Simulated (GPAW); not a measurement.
Two runs for the N K edge of atom 4 in Ca2NF (R-3m). Run A: GPAW, LDA, full core hole (charged cell), 16-atom cell with 7.1 Å between holes, 4×4×4 k points, dipole transitions, Gaussian full width 0.9 eV up to 4 eV, rising linearly to 3.5 eV at 25 eV. Run B differs in one choice.

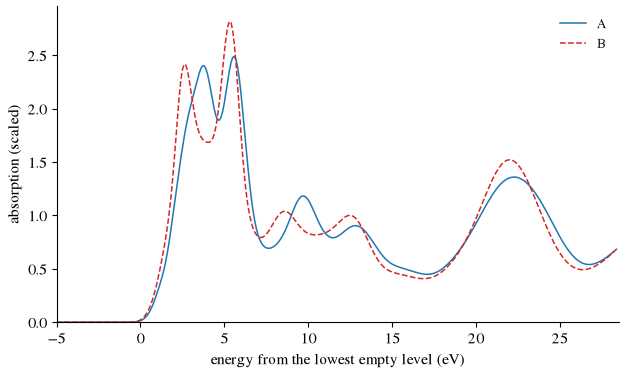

Energy from the lowest empty level; intensity scaled to a mean of 1 over the first 20 eV.

Question: What was changed?
a) the broadening
b) the size of the supercell
c) the volume of the cell
d) the plane-wave cutoff

(b): run B changes the supercell atoms from 16 to 4, and the k mesh follows the cell. Against the first run the r.m.s. difference is 19 %. The highest intensity below 16 eV goes from 5.6 eV (2.49) to 5.3 eV (2.82). Other settings could leave a like mark; this is the one that was changed.

Measured cost of the runs behind these results (GPAW, LDA, Ca2NF, cutoff 500 eV), all on 4 MPI ranks of Arm Neoverse V2, shared host:

| run | atoms | k-mesh | spectrum's k-mesh | empty bands | core hole | wall time |
| --- | --- | --- | --- | --- | --- | --- |
| SCF | 4 | 8×8×8 | – | – | – | 35 s |
| core-level spectrum | 16 | 3×3×3 | 4×4×4 | 153 | FCH | 4.8 min |
| core-level spectrum (altered settings) | 4 | 6×6×6 | 8×8×8 | 41 | FCH | 73 s |

[Hosts, paths, dates, database ids (printed as entryN), source tags and the programs' standing remarks are cut or masked in the printed files.]

[Lists of maxima count a maximum above −3 eV only where it reaches 4 % of the highest in the window and stands out from its surroundings by 2 % of it (1.5 % where it reaches 55 %); shoulders and weaker maxima are passed over, and of the rest the first, up to two pre-edge ones and the few strongest are named.]
